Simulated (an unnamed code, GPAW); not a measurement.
## Cost against accuracy in the optics of CuS (model structure)

How far do the settings move the optical read-outs of CuS (model structure)? The cell was made here by substitution or stacking, whether or not such a phase is known. The cell is first relaxed with the unnamed code.

Method: DFT, LDA, plane-wave PAW (GPAW data sets), scalar-relativistic, RPA, optical limit, in GPAW 26.7.0.

**1. Set-up**

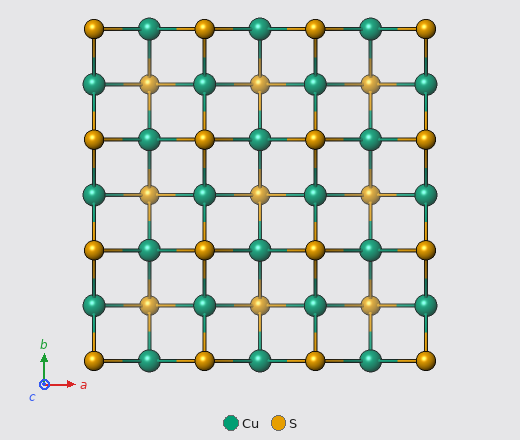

Start, viewed from above; copper teal, sulfur orange. 3×3×1 cells are drawn. Some periodic images of atoms are drawn too.

The cell holds 4 atoms: 2 Cu and 2 S. Its edges and angles: a = 3.572 Å, b = 3.572 Å, c = 29.503 Å, α = 90.0°, β = 90.0°, γ = 90.0°. All Se replaced by S in a single layer of CuSe. Vacuum lies along c. The height across the vacuum is the one that the program set for its solve, not the one typed.

**2. Relaxation**

Spectra hang on bond lengths, so the cell is first brought to its minimum.

This step: DFT, LDA, plane-wave PAW, default files, scalar-relativistic, relaxation (unnamed code).

Contents of input.yaml:

```yaml
crystal:
  lattice:
    - [3.57237031, 0.0, 0.0]
    - [0.0, 3.57237031, 0.0]
    - [0.0, 0.0, 19.01288089]
  atoms:
    - { symbol: Cu, position: [0.5, 0.0, 0.5] }
    - { symbol: Cu, position: [0.0, 0.5, 0.5] }
    - { symbol: S, position: [0.0, 0.0, 0.57498802] }
    - { symbol: S, position: [0.5, 0.5, 0.42501198] }
  periodic: [true, true, false]
kpoints:
  mp_grid: { grid: [6, 6, 1] }
scf:
  occupations: { method: fermi_dirac, width: 0.05 }
hamiltonian:
  xc: lda
output:
  forces: true
  stress: true
  write_density: true
  write_potential: true
  elf: true
  volumetric_format: npy
relax:
  f_tol: 0.02
  max_steps: 50
  cell: {}
```

Run with:

```sh
dft run input.yaml --threads 1 --pin off --max-ram 4096MiB --backend cpu --events-out ev --progress --plain --runs-dir out
```

Numbers of over 12 decimals in the logs are rounded to 6 here.

Log:

```text
[...]
F+E_penalty+E_count = -14850.44770346 eV   max|allowed force component| = 9.007e-3 eV/Å   (the final SCF, on the basis selected at the relaxed cell)
  cell:  # Å, volume = 408.1037 Å³
    - [3.719226, 0, 0]
    - [0, 3.719226, 0]
    - [0, 0, 29.502953]
  atoms:
    - { symbol: Cu, position: [0.500000, 0, 0.322220] }
    - { symbol: Cu, position: [0, 0.500000, 0.322220] }
    - { symbol: S, position: [0, 0, 0.365010] }
    - { symbol: S, position: [0.500000, 0.500000, 0.279430] }
[key lines of the parts left out:]
SCF converged after 10 iterations
Free energy (F): -14850.447703 eV
Fermi energy:    -5.916408 eV
P = ½ c Tr σ = 0.0165 N/m
```

It took 74 s on 1 thread of Arm Neoverse V1, shared host; peak memory 0.51 GiB.

With the open boundary the program solves in a cell lengthened to 29.5 Å along the normal; volumes below are of that cell.

The steps of the relaxation:

```
step  energy less that of the first step (eV)  largest force component (eV/Å)  volume (Å³)
   1                                   0.0000                          0.4713       376.51
   2                                  -0.0146                          0.2856       377.00
   3                                  -0.0256                          0.0334       380.76
   4                                  -0.0279                          0.0189       384.22
   5                                  -0.0371                          0.0724       399.45
   6                                   0.0164                          0.2407       438.18
   7                                  -0.0372                          0.1401       402.19
   8                                  -0.0404                          0.0084       408.10
  9*                                  -0.0431                          0.0090       408.10
```

Relaxation steps marked * repeat the geometry before them on a plane-wave basis chosen anew for their cell, so energy and pressure can jump there. Relaxation step 6 was tried and not accepted.

Forces are held to the 16 operations that the run works with; a distortion that breaks them can't arise in this run.

```
cell as run  before  after  change
      a (Å)   3.572  3.719  +4.1 %
      b (Å)   3.572  3.719  +4.1 %
```

The atoms that moved most (Å, along periodic axes as changes of fractional coordinates times the final cell, across vacuum about the mean position):

```
atom     dx     dy      dz  length
  S3  0.000  0.000  -0.163   0.163
  S4  0.000  0.000   0.163   0.163
```

The relaxed structure:

```
Cu S
1.0
     3.71923    0.00000    0.00000
     0.00000    3.71923    0.00000
     0.00000    0.00000   29.50295
Cu S
2 2
Direct
  0.50000 0.00000 0.32222
  0.00000 0.50000 0.32222
  0.00000 0.00000 0.36501
  0.50000 0.50000 0.27943
```

The relaxation ends with a largest force component of 0.0090 eV/Å.

**3. Ground state**

First the ground state: is it a metal or has it a gap?

This step: DFT, LDA, plane-wave PAW (GPAW data sets), scalar-relativistic, ground state (GPAW 26.7.0).

The cell differs from the one that the last finished run ended in (c 29.503 → 19.013 Å).

Contents of gs.py:

```python
from ase import Atoms
from ase.dft.bandgap import bandgap
from gpaw import GPAW, PW, FermiDirac

atoms = Atoms(['Cu', 'Cu', 'S', 'S'],
              cell=[[3.719225750400, 0.000000000000, 0.000000000000],
                    [0.000000000000, 3.719225750400, 0.000000000000],
                    [0.000000000000, 0.000000000000, 19.012880890000]],
              scaled_positions=[[0.500000000000, 0.000000000000, 0.500000000000],
                                [1.000000000000, 0.500000000000, 0.500000000000],
                                [0.000000000000, 1.000000000000, 0.566399084000],
                                [0.500000000000, 0.500000000000, 0.433600916000]],
              pbc=[True, True, False])
atoms.calc = GPAW(mode=PW(450), xc='LDA', kpts={'size': (6, 6, 1), 'gamma': True},
                  occupations=FermiDirac(0.05), maxiter=150, txt='gs.txt')
print('energy (eV)', atoms.get_potential_energy())
print('Fermi level (eV)', atoms.calc.get_fermi_level())
print('valence electrons', atoms.calc.get_number_of_electrons())
print('gap (eV)', bandgap(atoms.calc, output=None)[0])
print('direct gap (eV)', bandgap(atoms.calc, direct=True, output=None)[0])
atoms.calc.write('gs.gpw')
```

Run with:

```sh
OMP_NUM_THREADS=1 python gs.py
```

Log:

```text
__  _  _
 | _ |_)|_||  |
 |__||  | ||/\| - 26.7.0

Versions:
  Python: 3.12.14
  ASE:    3.29.0
  Numpy:  2.5.5
  Scipy:  1.18.1
  Libxc:  7.0.0

Input parameters:
  mode=PW(ecut=450.000000),
  kpts=MonkhorstPack(size=(6, 6, 1), gamma=True),
  maxiter=150,
  occupations=Occupations(name='fermi-dirac', width=0.05, fixmagmom=False),
  xc=XC(name='LDA')

Diagonalizing LCAO Hamiltonian
Converting LCAO to pw mode
[...]
|        ... |               |           |
|          7 |        -7.042 |     2.000 |
|          8 |        -7.042 |     2.000 |
[...]
|         22 |         2.699 |     0.000 |
|        ... |               |           |
|         24 |         3.605 |     0.000 |

No gap
No difference between direct/indirect transitions
vacuum-level: 2.836  # V

--- standard output ---
energy (eV) -18.491488
Fermi level (eV) -3.091524
valence electrons 34.0
gap (eV) 0.0
direct gap (eV) 0.0
[key lines of the parts left out:]
Converged in 11 steps
Free energy:     -18.509403
dipole moment: (-3.738441, 3.738440, 0.000015)  # |e|*Ang
```

This step gave:

| Item | Value |
| --- | --- |
| energy | -18.49 eV |
| Fermi energy | -3.092 eV |
| electrons | 34 |

There are states at the Fermi level within the smearing, so the occupations stay smeared and the carriers get a Drude term.

**4. Bands for the response**

At the fixed density, many empty bands are solved on the mesh of the response, since the spectrum sums over them.

This step: DFT, LDA, plane-wave PAW (GPAW data sets), scalar-relativistic, bands at fixed density (GPAW 26.7.0).

Contents of nscf.py:

```python
from ase.dft.bandgap import bandgap
from gpaw import GPAW, FermiDirac

calc = GPAW('gs.gpw').fixed_density(kpts={'size': (24, 24, 1), 'gamma': True}, nbands=68, convergence={'bands': 62},
                                    occupations=FermiDirac(0.05), txt='nscf.txt')
print('gap (eV)', bandgap(calc, output=None)[0])
print('direct gap (eV)', bandgap(calc, direct=True, output=None)[0])
print('top band over the Fermi level (eV)', min(calc.get_eigenvalues(kpt=k)[61] for k in range(len(calc.get_ibz_k_points()))) - calc.get_fermi_level())
calc.write('full.gpw', mode='all')
```

Run with:

```sh
OMP_NUM_THREADS=1 python nscf.py
```

Log:

```text
Diagonalizing LCAO Hamiltonian
Converting LCAO to pw mode
convergence criteria:
- Maximum integral of absolute [eigenst]ate change: 4e-08 eV^2 / valence electron
maximum number of iterations: 150

SCF iterations
|iter     |      energy | eigst |  dens |
|iter:   1||             | +3.46 |       |
|iter:   2||             | +2.20 |       |
|iter:   3||             | +1.34 |       |
[...]
|iter:  19||             | -6.72 |       |
|iter:  20||             | -7.14 |       |
|iter:  21||             | -7.42c|       |
SCF steps: 21
  __  _  _
 | _ |_)|_||  |
 |__||  | ||/\| - 26.7.0

Versions:
  Python: 3.12.14
  ASE:    3.29.0
  Numpy:  2.5.5
  Scipy:  1.18.1
  Libxc:  7.0.0

Input parameters:
  mode=PW(ecut=450.000000),
  convergence={'bands': 62},
  gpts=array([20, 20, 96]),
  kpts=MonkhorstPack(size=(24, 24, 1), gamma=True),
  maxiter=150,
  nbands=68,
  occupations=Occupations(name='fermi-dirac', width=0.05, fixmagmom=False),
  parallel={},
  xc=XC(name='LDA')

--- standard output ---
gap (eV) 0.0
direct gap (eV) 0.0
top band over the Fermi level (eV) 18.758750
```

**5. Dielectric function, RPA**

Local fields let the induced charge screen the field inside the cell, which as a rule lowers ε, most along directions where the density is uneven.

This step: DFT, LDA, plane-wave PAW (GPAW data sets), scalar-relativistic, RPA, optical limit (GPAW 26.7.0).

Contents of df.py:

```python
from gpaw.response.df import DielectricFunction

df = DielectricFunction('full.gpw', frequencies={'type': 'nonlinear', 'domega0': 0.03, 'omega2': 8},
                        ecut=80,
                        eta=0.1,
                        nbands=62,
                        truncation='2D',
                        rate=0.05,
                        txt='df.txt')
for direction in ['x', 'z']:
    df.get_polarizability(xc='RPA', direction=direction, filename=f'df_{direction}.csv')
```

Run with:

```sh
OMP_NUM_THREADS=1 python df.py
```

Log:

```text
Using integrator: PointIntegrator
NonLinearFrequencyDescriptor(from 0.000 to 34.796 eV, 415 points)
Nonperiodic BCs:  [False False  True]
Using integrator: PointIntegrator
NonLinearFrequencyDescriptor(from 0.000 to 34.796 eV, 415 points)
Nonperiodic BCs:  [False False  True]
Using integrator: PointIntegrator

Calculating chi0 body with:
    Ground state adapter containing:
    Number of spins: 1
    Number of kpoints: 576
    Number of irreducible kpoints: 91
    Number of completely occupied states: 14
    Number of partially occupied states: 18

[...]
Integral kind: spectral function wings

Calculating drude chi0 with:
    Number of frequency points:415
    Plasma frequency decay rate: 0.05 eV

    Ground state adapter containing:
    Number of spins: 1
    Number of kpoints: 576
    Number of irreducible kpoints: 91
    Number of completely occupied states: 14
    Number of partially occupied states: 18

Symmetries of q_c:
    Direct symmetries (Uq -> q): 8
    Indirect symmetries (TUq -> q): 8
In total 16 allowed symmetries.

91 groups of equivalent kpoints. 84.201389% reduction.

Integral kind: intraband
Plasma frequency:
[[2.56-0.j 0.  +0.j 0.  -0.j]
 [0.  +0.j 2.56-0.j 0.  +0.j]
 [0.  -0.j 0.  +0.j 0.01-0.j]]
```

Read-outs, printed or worked out from the files:

| Property | Result |
| --- | --- |
| strongest absorbance peak | 6.720 eV |
| peak absorbance | 12.25 % |

The absorbance of the free sheet, E ∥ x has structure finer than the step of the table below, so its rows give means over 1 eV, whole bins alone (the curve runs from 0.305 to 18.7 eV). Peaks (eV: height): 2.8: 3.22, 6.7: 12.2, 9.4: 12.1.

Table of absorbance of the free sheet, E ∥ x by photon energy; means over each step:

```
photon energy (eV)  absorbance of the free sheet, E ∥ x (%)
                 1                                     1.22
                 2                                    0.874
                 3                                     2.37
                 4                                     1.32
                 5                                     3.98
                 6                                     7.58
                 7                                     9.95
                 8                                     6.91
                 9                                     10.1
                10                                     10.6
                11                                     5.77
                12                                     4.92
                13                                     4.22
                14                                     3.76
                15                                     3.91
                16                                     3.49
                17                                     3.37
                18                                     2.94
```

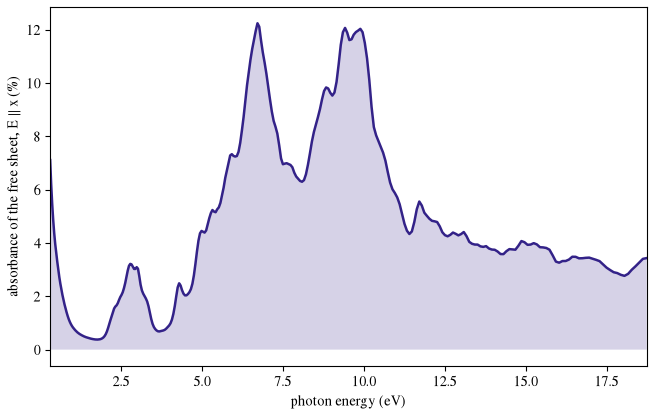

Absorbance of the free sheet, E ∥ x against photon energy.

**6. Broadening, 0.02 eV**

The broadening is typed; it stands in for lifetimes and for the finite mesh, and it sets peak heights.

df.py, as its differences from that of step 5:

```diff
@@ -4,3 +4,3 @@
                         ecut=80,
-                        eta=0.1,
+                        eta=0.02,
                         nbands=62,
@@ -9,3 +9,3 @@
                         txt='df.txt')
-for direction in ['x', 'z']:
+for direction in ['x']:
     df.get_polarizability(xc='RPA', direction=direction, filename=f'df_{direction}.csv')
```

Run with:

```sh
OMP_NUM_THREADS=1 python df.py
```

Log:

```text
Using integrator: PointIntegrator
NonLinearFrequencyDescriptor(from 0.000 to 34.796 eV, 415 points)
Nonperiodic BCs:  [False False  True]
Using integrator: PointIntegrator
NonLinearFrequencyDescriptor(from 0.000 to 34.796 eV, 415 points)
Nonperiodic BCs:  [False False  True]
Using integrator: PointIntegrator

Calculating chi0 body with:
    Ground state adapter containing:
    Number of spins: 1
    Number of kpoints: 576
    Number of irreducible kpoints: 91
    Number of completely occupied states: 14
    Number of partially occupied states: 18

[...]
Integral kind: spectral function wings

Calculating drude chi0 with:
    Number of frequency points:415
    Plasma frequency decay rate: 0.05 eV

    Ground state adapter containing:
    Number of spins: 1
    Number of kpoints: 576
    Number of irreducible kpoints: 91
    Number of completely occupied states: 14
    Number of partially occupied states: 18

Symmetries of q_c:
    Direct symmetries (Uq -> q): 8
    Indirect symmetries (TUq -> q): 8
In total 16 allowed symmetries.

91 groups of equivalent kpoints. 84.201389% reduction.

Integral kind: intraband
Plasma frequency:
[[2.56-0.j 0.  +0.j 0.  -0.j]
 [0.  +0.j 2.56-0.j 0.  +0.j]
 [0.  -0.j 0.  +0.j 0.01-0.j]]
```

The sum runs over mesh points 0.07 Å⁻¹ apart with no interpolation, so peaks are partly noise of the mesh, and the Drude plasma energy, a sum over the Fermi surface, isn't converged.

The absorbance of the free sheet has structure finer than the step of the table below, so its rows give means over 1 eV, whole bins alone (the curve runs from 0.305 to 18.7 eV). Peaks (eV: height): base run 2.8: 3.22, 6.7: 12.2, 9.4: 12.1; broadening, 0.02 eV 5.3: 6.62, 5.5: 6.29, 5.9: 8.98, 6.7: 14.7, 9.4: 13.4, 10.0: 13.1, 11.7: 6.42.

The runs together. Absorbance of the free sheet against photon energy; means over each step:

```
photon energy (eV)  base run (%)  broadening, 0.02 eV (%)
                 1          1.22                     1.12
                 2         0.874                    0.826
                 3          2.37                     2.53
                 4          1.32                     1.14
                 5          3.98                     3.98
                 6          7.58                     7.67
                 7          9.95                     10.3
                 8          6.91                     6.68
                 9          10.1                     10.4
                10          10.6                     10.8
                11          5.77                     5.51
                12          4.92                     4.91
                13          4.22                     4.16
                14          3.76                     3.68
                15          3.91                     3.91
                16          3.49                     3.45
                17          3.37                     3.38
                18          2.94                     2.87
```

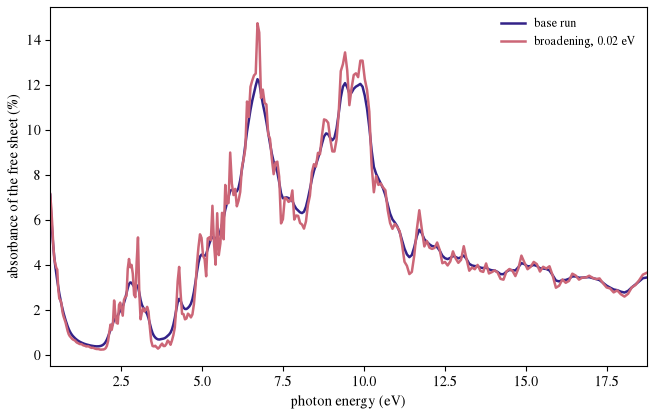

Absorbance of the free sheet against photon energy.

**7. Carrier damping, 0.01 eV**

The Drude term's damping is changed.

df.py, as its differences from that of step 6:

```diff
@@ -4,6 +4,6 @@
                         ecut=80,
-                        eta=0.02,
+                        eta=0.1,
                         nbands=62,
                         truncation='2D',
-                        rate=0.05,
+                        rate=0.01,
                         txt='df.txt')
```

Run with:

```sh
OMP_NUM_THREADS=1 python df.py
```

Log:

```text
Using integrator: PointIntegrator
NonLinearFrequencyDescriptor(from 0.000 to 34.796 eV, 415 points)
Nonperiodic BCs:  [False False  True]
Using integrator: PointIntegrator
NonLinearFrequencyDescriptor(from 0.000 to 34.796 eV, 415 points)
Nonperiodic BCs:  [False False  True]
Using integrator: PointIntegrator

Calculating chi0 body with:
    Ground state adapter containing:
    Number of spins: 1
    Number of kpoints: 576
    Number of irreducible kpoints: 91
    Number of completely occupied states: 14
    Number of partially occupied states: 18

[...]
Integral kind: spectral function wings

Calculating drude chi0 with:
    Number of frequency points:415
    Plasma frequency decay rate: 0.01 eV

    Ground state adapter containing:
    Number of spins: 1
    Number of kpoints: 576
    Number of irreducible kpoints: 91
    Number of completely occupied states: 14
    Number of partially occupied states: 18

Symmetries of q_c:
    Direct symmetries (Uq -> q): 8
    Indirect symmetries (TUq -> q): 8
In total 16 allowed symmetries.

91 groups of equivalent kpoints. 84.201389% reduction.

Integral kind: intraband
Plasma frequency:
[[2.56-0.j 0.  +0.j 0.  -0.j]
 [0.  +0.j 2.56-0.j 0.  +0.j]
 [0.  -0.j 0.  +0.j 0.01-0.j]]
```

This step gave:

```
peak absorbance : 12.24 %
```

(Continued in part 2 of 2.)

[Machine, clock and banner lines and Python warnings are left out of the logs.]

[Logs are printed without paths, hosts, clocks, repeated set-up lines and the standing remarks that a program may print on its own settings, such as how far it seeks lower states.]

[Hosts, paths, dates, database ids (printed as entryN), source tags and the programs' standing remarks are cut or masked in the printed files.]
